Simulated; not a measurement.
# Relaxation around Cd on the Li site in Li₂CdCl₄

Cd on the Li site in Li₂CdCl₄, a crystal with space group Imma: charge state +1, in a supercell of 56 atoms. The atoms were relaxed with PBEsol.

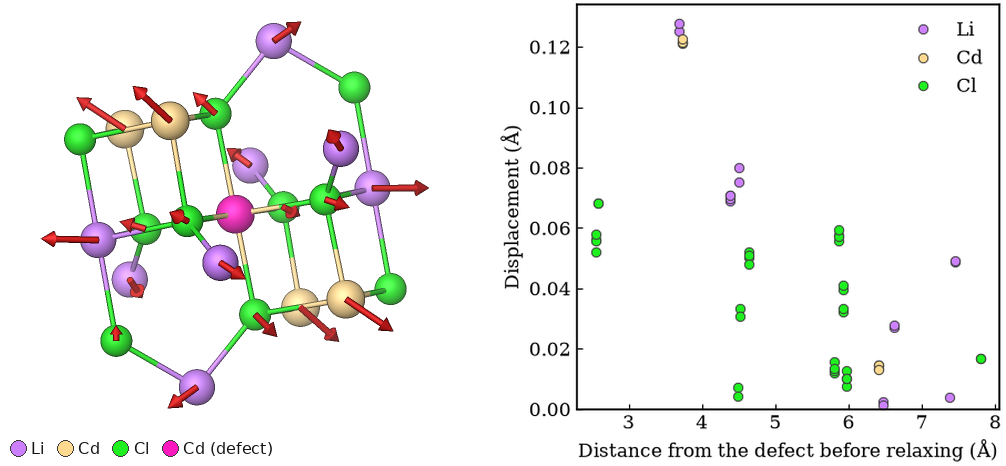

Left: the surroundings of the defect before relaxing, with arrows 12 times as long as the displacements. Right: how far each other atom moves.

The nearest neighbours of the Cd atom are six Cl. Their distance from it grows from 2.56 to 2.61 Å on average. The largest displacement of another atom is 0.13 Å; beyond 5.3 Å, half the shortest distance between a defect and its periodic image, no atom moves by more than 0.06 Å.

Run time: 47 s on 4 threads of Arm Neoverse V2, shared host (relaxation of atoms, PBEsol, Li15Cd9Cl32, 56 atoms, charge +1, k-mesh 1×1×1, cutoff 420 eV).
